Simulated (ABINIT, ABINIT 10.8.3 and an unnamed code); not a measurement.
# Do two plane-wave codes agree on CsAsF6 (R-3)?

Wanted: a cross-check of GW on CsAsF6 (R-3) between programs and kinds of potentials.

Main program and level: ABINIT 10.8.3 and the unnamed code; PBEsol and many-body steps on it, plane waves.

### Step 1. The structure

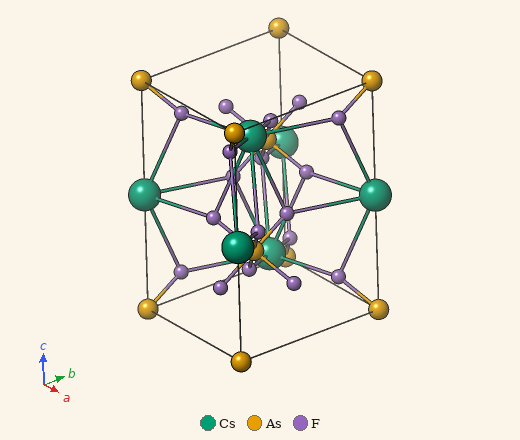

The starting structure, seen slightly off an axis (caesium teal, arsenic orange, fluorine purple). This picture shows the conventional cell, with its axes. Bonds to atoms that aren't drawn are left out. Some periodic images of atoms are drawn too.

The cell and positions are those that the Materials Project relaxed with its own functionals (PBE, PBE+U or r2SCAN), kept fixed. Spin-orbit coupling is left out unless a step names it.

### Step 2. Empty states on the mesh, 2×2×2 mesh, 484 bands

This step: ABINIT 10.8.3; DFT, PBEsol, plane waves, norm-conserving pseudopotentials.

The sums over transitions need many empty states on a uniform mesh; this step solves for them.

run.abi reads:

```
acell 3*1.0 Angstrom
rprim 
  3.855859826403 2.226181708716 2.622049894613
  -3.855859826403 2.226181708716 2.622049894613
  -0.000000000000 -4.452363417478 2.622049894574
ntypat 3
znucl 55 33 9
natom 8
typat 1 2 3 3 3 3 3 3
xred 
  0.500000000000 0.500000000000 0.500000000000
  -0.000000000000 -0.000000000000 -0.000000000000
  0.189597360000 0.275478300000 0.922344570000
  0.275478300000 0.922344570000 0.189597360000
  0.077655430000 0.810402640000 0.724521700000
  0.724521700000 0.077655430000 0.810402640000
  0.810402640000 0.724521700000 0.077655430000
  0.922344570000 0.189597360000 0.275478300000
pp_dirpath "pseudos"
pseudos "Cs.upf, As.upf, F.upf"
ecut 44
ngkpt 2 2 2
nshiftk 1
shiftk 0 0 0
kptopt 1
chksymbreak 0
iscf -2
irdden 1
istwfk *1
nband 484
nbdbuf 44
tolwfr 1e-09
nstep 60
prtvol 0
indata_prefix "in"
outdata_prefix "out"
tmpdata_prefix "tmp"
```

Command:

```
OMP_NUM_THREADS=1 mpirun -n 8 abinit run.abi > log
```

Numbers of over 12 decimals in the logs are rounded to 6 here.

The program printed:

```text
.Version 10.8.3 of ABINIT. v10.8.2 released Aug 2026.

 Symmetries : space group R-3 (#148); Bravais hR (rhombohedral)
[... echo of the input left out ...]
== DATASET  1 ==================================================================
-   mpi_nproc: 8, omp_nthreads: 1 (-1 if OMP is not activated)
-    --> not optimal distribution: autoparal keyword recommended in input file <--

--- !DatasetInfo
iteration_state: {dtset: 1, }
dimensions: {natom: 8, nkpt: 4, mband: 484, nsppol: 1, nspinor: 1, nspden: 1, mpw: 12752, }
cutoff_energies: {ecut:  44.0, pawecutdg:  -1.0, }
[...]
4.43643    4.47199    4.47200    4.47753    4.49666    4.49673    4.50365    4.50791
   4.50829    4.51388    4.51399    4.51676    4.51895    4.53880    4.54090    4.54518
   4.55395    4.56971    4.57833    4.58196
 prteigrs : prtvol=0 or 1, do not print more k-points.

== END DATASET(S) ==============================================================
================================================================================

 -outvars: echo values of variables after computation  --------
            nband         484
             nkpt           4
          spgroup         148
 [... the other variables as echoed above ...]

 Calculation completed.
```

It took 6.9 min on 8 MPI ranks of Arm Neoverse V2, shared host; peak memory 1.3 GiB.

Numbers from this step:

* gap: 5.678 eV
* k of the valence top: 0, 0, 0
* k of the conduction bottom: 0, 0, 0
* least direct gap: 5.678 eV
* k points computed: 4
* lowest point of the top converged band, above the valence top: 117.1227 eV

On this mesh the gap is 5.678 eV.

The density comes from a self-consistent run that is not shown.

### Step 3. Screening, 2×2×2 mesh, 201 bands, screening to 141.5 eV

The RPA dielectric matrix is built and inverted for each q.

This step: RPA screening on PBEsol, plane waves, norm-conserving pseudopotentials.

Edit run.abi of step 2 so:

```diff
@@ -26,10 +26,11 @@
 chksymbreak 0
-iscf -2
-irdden 1
 istwfk *1
-nband 484
-nbdbuf 44
-tolwfr 1e-09
-nstep 60
-prtvol 0
+occopt 1
+irdwfk 1
+optdriver 3
+nband 201
+ecuteps 5.2
+inclvkb 2
+awtr 1
+symchi 1
 indata_prefix "in"
```

The program printed:

```text
.Version 10.8.3 of ABINIT. v10.8.2 released Aug 2026.

 Symmetries : space group R-3 (#148); Bravais hR (rhombohedral)
[... echo of the input left out ...]
== DATASET  1 ==================================================================
-   mpi_nproc: 8, omp_nthreads: 1 (-1 if OMP is not activated)

--- !DatasetInfo
iteration_state: {dtset: 1, }
dimensions: {natom: 8, nkpt: 4, mband: 201, nsppol: 1, nspinor: 1, nspden: 1, mpw: 12752, }
cutoff_energies: {ecut:  44.0, pawecutdg:  -1.0, }
electrons: {nelect:   7.40000000E+01, charge:   0.00000000E+00, occopt:   1.00000000E+00, tsmear:   1.00000000E-02, }

 SCREENING: Calculation of the susceptibility and dielectric matrices

 Based on a program developped by R.W. Godby, V. Olevano, G. Onida, and L. Reining.
 Incorporated in ABINIT by V. Olevano, G.-M. Rignanese, and M. Torrent.
.Using double precision arithmetic ; gwpc =  8

[... cell and pseudopotentials left out ...]
--------------------------------------------------------------------------------

 ==== K-mesh for the wavefunctions ====
 Number of points in the irreducible wedge :     4
[... list of points left out ...]
 Together with  6 symmetry operations and time-reversal symmetry
 yields     8 points in the full Brillouin Zone.

 ==== Q-mesh for the screening function ====
 Number of points in the irreducible wedge :     4
[... list of points left out ...]
 Together with  6 symmetry operations and time-reversal symmetry
 yields     8 points in the full Brillouin Zone.

 setmesh: FFT mesh size selected  =    40x   40x   40
          total number of points  =        64000

 vcoul_init : cutoff-mode = AUXILIARY_FUNCTION
 q-points for optical limit:   1
     1)      0.000010    0.000020    0.000030

- screening: taking advantage of time-reversal symmetry
- Maximum band index for partially occupied states nbvw = 37
- Remaining bands to be divided among processors   nbcw = 164
- Number of bands treated by each node ~20

 Number of electrons calculated from density =   74.0000; Expected =   74.0000
 average of density, n =  0.081201
 r_s =    1.4326
 omega_plasma =   27.4876 [eV]

 calculating chi0 at frequencies [eV] :
  1    0.000000E+00    0.000000E+00
  2    0.000000E+00    2.748756E+01

--------------------------------------------------------------------------------
  q-point number  1        q = ( 0.000000, 0.000000, 0.000000) [r.l.u.]
--------------------------------------------------------------------------------
[... chi0 elements left out ...]
 For q-point:  0.000010 0.000020 0.000030
  dielectric constant =   2.0199
  dielectric constant without local fields =   2.2944

  Average fulfillment of the sum rule on Im[epsilon] for q-point    1 :     46.47  [%]
[... wings left out ...]
  q-point number  2        q = ( 0.500000, 0.000000, 0.000000) [r.l.u.]
--------------------------------------------------------------------------------
[... chi0 elements left out ...]
  Average fulfillment of the sum rule on Im[epsilon] for q-point    2 :     50.87  [%]

 [... 2 further q-points ...]
```

Wall time 73 s (8 MPI ranks); peak memory 4.3 GiB; 9.7 min of CPU time.

This step gave:

```
ε∞ with local fields, on this mesh, along the program's q direction : 2.020
the same without local fields                                       : 2.294
plasma frequency                                                    : 27.49 eV
plane waves in the screening matrix                                 : 497
```

Local fields lower ε∞ by 12 %. On a Γ-centred mesh this coarse the value itself is usually too large, while a short band sum pulls it down.

### Step 4. ABINIT, norm-conserving, Godby-Needs plasmon pole

The self-energy is evaluated for the states that the input lists, and the levels follow from it, in one-shot runs by the linearised quasiparticle equation.

This step: G0W0 on PBEsol, plane waves, norm-conserving pseudopotentials.

Edit run.abi of step 3 so:

```diff
@@ -29,8 +29,15 @@
 irdwfk 1
-optdriver 3
+optdriver 4
 nband 201
+gwcalctyp 0
+ecutsigx 44
+symsigma 1
+nkptgw 1
+kptgw 
+  0.0000000000 0.0000000000 0.0000000000
+bdgw 
+  35 39
 ecuteps 5.2
-inclvkb 2
-awtr 1
-symchi 1
+irdscr 1
+ppmodel 1
 indata_prefix "in"
```

The program printed:

```text
.Version 10.8.3 of ABINIT. v10.8.2 released Aug 2026.

 Symmetries : space group R-3 (#148); Bravais hR (rhombohedral)
[... echo of the input left out ...]
== DATASET  1 ==================================================================
-   mpi_nproc: 8, omp_nthreads: 1 (-1 if OMP is not activated)

--- !DatasetInfo
iteration_state: {dtset: 1, }
dimensions: {natom: 8, nkpt: 4, mband: 201, nsppol: 1, nspinor: 1, nspden: 1, mpw: 12752, }
cutoff_energies: {ecut:  44.0, pawecutdg:  -1.0, }
electrons: {nelect:   7.40000000E+01, charge:   0.00000000E+00, occopt:   1.00000000E+00, tsmear:   1.00000000E-02, }

 SIGMA: Calculation of the GW corrections

 Based on a program developped by R.W. Godby, V. Olevano, G. Onida, and L. Reining.
 Incorporated in ABINIT by V. Olevano, G.-M. Rignanese, and M. Torrent.
.Using double precision arithmetic ; gwpc =  8

[... cell and pseudopotentials left out ...]
--------------------------------------------------------------------------------

 ==== K-mesh for the wavefunctions ====
 Number of points in the irreducible wedge :     4
[... list of points left out ...]
 Together with  6 symmetry operations and time-reversal symmetry
 yields     8 points in the full Brillouin Zone.

 ==== Q-mesh for screening function ====
 Number of points in the irreducible wedge :     4
[... list of points left out ...]
 Together with  6 symmetry operations and time-reversal symmetry
 yields     8 points in the full Brillouin Zone.

 vcoul_init : cutoff-mode = AUXILIARY_FUNCTION
 q-points for optical limit:   1
     1)      0.000010    0.000020    0.000030
 setmesh: FFT mesh size selected  =    60x   60x   60
          total number of points  =       216000

 Number of electrons calculated from density =   74.0000; Expected =   74.0000
 average of density, n =  0.081201
 r_s =    1.4326
 omega_plasma =   27.4876 [eV]

 === KS Band Gaps ===
  >>>> For spin  1
   Minimum direct gap =   5.6780 [eV], located at k-point      :   0.0000  0.0000  0.0000
   Fundamental gap    =   5.6780 [eV], Top of valence bands at :   0.0000  0.0000  0.0000
                                       Bottom of conduction at :   0.0000  0.0000  0.0000
 SIGMA fundamental parameters:
 PLASMON POLE MODEL  1
 number of plane-waves for SigmaX                12717
 number of plane-waves for SigmaC and W            497
 number of plane-waves for wavefunctions         12717
 number of bands                                   201
 number of independent spin polarizations            1
 number of spinorial components                      1
 number of k-points in IBZ                           4
 number of q-points in IBZ                           4
 number of symmetry operations                       6
 number of k-points in BZ                            8
 number of q-points in BZ                            8
 number of frequencies for dSigma/dE                 9
 frequency step for dSigma/dE [eV]                0.25
 number of omega for Sigma on real axis              0
 max omega for Sigma on real axis  [eV]           0.00
 zcut for avoiding poles [eV]                     0.10

 EPSILON^-1 parameters (SCR file):
 dimension of the eps^-1 matrix on file            497
 dimension of the eps^-1 matrix used               497
 number of plane-waves for wavefunctions         12717
 number of bands                                   201
 number of q-points in IBZ                           4
 number of frequencies                               2
 number of real frequencies                          1
 number of imag frequencies                          1

 matrix elements of self-energy operator (all in [eV])

 Perturbative Calculation

--- !SelfEnergy_ee
iteration_state: {dtset: 1, }
kpoint     : [   0.000,    0.000,    0.000, ]
spin       : 1
KS_gap     :    5.678
QP_gap     :   10.351
Delta_QP_KS:    4.673
data: !SigmaeeData |
     Band     E0 <VxcDFT>   SigX SigC(E0)      Z dSigC/dE  Sig(E)    E-E0       E
       35  -1.889 -22.522 -30.392   5.242   0.814  -0.228 -24.661  -2.139  -4.028
       36  -1.889 -22.522 -30.392   5.242   0.814  -0.228 -24.661  -2.139  -4.028
       37  -1.636 -22.969 -30.875   5.312   0.814  -0.229 -25.080  -2.111  -3.746
       38   4.042 -18.327 -13.375  -1.988   0.864  -0.157 -15.765   2.562   6.604
       39   8.175 -11.625  -6.779  -2.628   0.885  -0.129  -9.661   1.964  10.139

== END DATASET(S) ==============================================================
================================================================================

 -outvars: echo values of variables after computation  --------
           etotal      0.0000000000E+00
            nband         201
             nkpt           4
          spgroup         148
 [... the other variables as echoed above ...]

 Calculation completed.
```

The job ended after 9.1 s (8 MPI ranks; peak memory 1.8 GiB; 71 s of CPU time).

This step gave:

- G0W0 gap on the points computed: 10.35 eV
- starting gap on the mesh: 5.678 eV
- k of the valence top: 0, 0, 0
- k of the conduction bottom: 0, 0, 0
- Z at the valence top: 0.814
- Z at the conduction bottom: 0.864
- least direct G0W0 gap on the computed points: 10.35 eV

The gap on the mesh goes from 5.68 eV to 10.35 eV, a correction of +4.67 eV.

### Step 5. Screening, 2×2×2 mesh, 201 bands, screening to 141.5 eV

This step: RPA screening on PBEsol, plane waves, norm-conserving pseudopotentials.

Edit run.abi of step 4 so:

```diff
@@ -29,15 +29,14 @@
 irdwfk 1
-optdriver 4
+optdriver 3
 nband 201
-gwcalctyp 0
-ecutsigx 44
-symsigma 1
-nkptgw 1
-kptgw 
-  0.0000000000 0.0000000000 0.0000000000
-bdgw 
-  35 39
 ecuteps 5.2
-irdscr 1
-ppmodel 1
+inclvkb 2
+awtr 1
+symchi 1
+gwcalctyp 2
+nfreqre 16
+freqremax 40 eV
+nfreqim 8
+spmeth 1
+nomegasf 120
 indata_prefix "in"
```

The program printed:

```text
.Version 10.8.3 of ABINIT. v10.8.2 released Aug 2026.

 Symmetries : space group R-3 (#148); Bravais hR (rhombohedral)
[... echo of the input left out ...]
== DATASET  1 ==================================================================
-   mpi_nproc: 8, omp_nthreads: 1 (-1 if OMP is not activated)

--- !DatasetInfo
iteration_state: {dtset: 1, }
dimensions: {natom: 8, nkpt: 4, mband: 201, nsppol: 1, nspinor: 1, nspden: 1, mpw: 12752, }
cutoff_energies: {ecut:  44.0, pawecutdg:  -1.0, }
electrons: {nelect:   7.40000000E+01, charge:   0.00000000E+00, occopt:   1.00000000E+00, tsmear:   1.00000000E-02, }

 SCREENING: Calculation of the susceptibility and dielectric matrices

 Based on a program developped by R.W. Godby, V. Olevano, G. Onida, and L. Reining.
 Incorporated in ABINIT by V. Olevano, G.-M. Rignanese, and M. Torrent.
.Using double precision arithmetic ; gwpc =  8

[... cell and pseudopotentials left out ...]
--------------------------------------------------------------------------------

 ==== K-mesh for the wavefunctions ====
 Number of points in the irreducible wedge :     4
[... list of points left out ...]
 Together with  6 symmetry operations and time-reversal symmetry
 yields     8 points in the full Brillouin Zone.

 ==== Q-mesh for the screening function ====
 Number of points in the irreducible wedge :     4
[... list of points left out ...]
 Together with  6 symmetry operations and time-reversal symmetry
 yields     8 points in the full Brillouin Zone.

 setmesh: FFT mesh size selected  =    40x   40x   40
          total number of points  =        64000

 vcoul_init : cutoff-mode = AUXILIARY_FUNCTION
 q-points for optical limit:   1
     1)      0.000010    0.000020    0.000030

- screening: taking advantage of time-reversal symmetry
- Maximum band index for partially occupied states nbvw = 37
- Remaining bands to be divided among processors   nbcw = 164
- Number of bands treated by each node ~20

 Number of electrons calculated from density =   74.0000; Expected =   74.0000
 average of density, n =  0.081201
 r_s =    1.4326
 omega_plasma =   27.4876 [eV]

 calculating chi0 at frequencies [eV] :
  1    0.000000E+00    0.000000E+00
  2    2.666667E+00    0.000000E+00
  3    5.333333E+00    0.000000E+00
[...]
23    0.000000E+00    7.000602E+01
 24    0.000000E+00    9.856924E+01

--------------------------------------------------------------------------------
  q-point number  1        q = ( 0.000000, 0.000000, 0.000000) [r.l.u.]
--------------------------------------------------------------------------------
[... chi0 elements left out ...]
  [... further frequencies ...]

 No. of calculated frequencies >  15, stop printing
 For q-point:  0.000010 0.000020 0.000030
  dielectric constant =   2.0289
  dielectric constant without local fields =   2.3077

  Average fulfillment of the sum rule on Im[epsilon] for q-point    1 :     46.47  [%]
[... wings left out ...]
  q-point number  2        q = ( 0.500000, 0.000000, 0.000000) [r.l.u.]
--------------------------------------------------------------------------------
[... chi0 elements left out ...]
  [... further frequencies ...]

 No. of calculated frequencies >  15, stop printing
  Average fulfillment of the sum rule on Im[epsilon] for q-point    2 :     50.88  [%]

 [... 2 further q-points ...]
```

Elapsed: 85 s, on 8 MPI ranks; peak memory 7.8 GiB.

This step gave:

| Quantity | Value |
| --- | --- |
| ε∞ with local fields, on this mesh, along the program's q direction | 2.029 |
| the same without local fields | 2.308 |
| plasma frequency | 27.49 eV |
| plane waves in the screening matrix | 497 |

(Part 1 of 3 ends here.)

[Paths, hosts, dates, memory and timing lines, banners, echoed tables and standing remarks are left out of the program output.]

[Logs are printed without paths, hosts, clocks, repeated set-up lines and the standing remarks that a program may print on its own settings, such as how far it seeks lower states.]

[Runs of the session that timed out or met a known fault of the program may be left out.]

[Hosts, paths, dates, database ids (printed as entryN), source tags and the programs' standing remarks are cut or masked in the printed files.]

[G0W0 gaps are taken among the corrected bands and points alone; a level outside them can change the order at an edge.]

[Where the unnamed code stands beside ABINIT at settings called matched, ABINIT's density can come from a denser mesh and the files from another edition; pairs whose starting gaps differed by over 0.03 eV were left out, so agreement reads better than it is.]
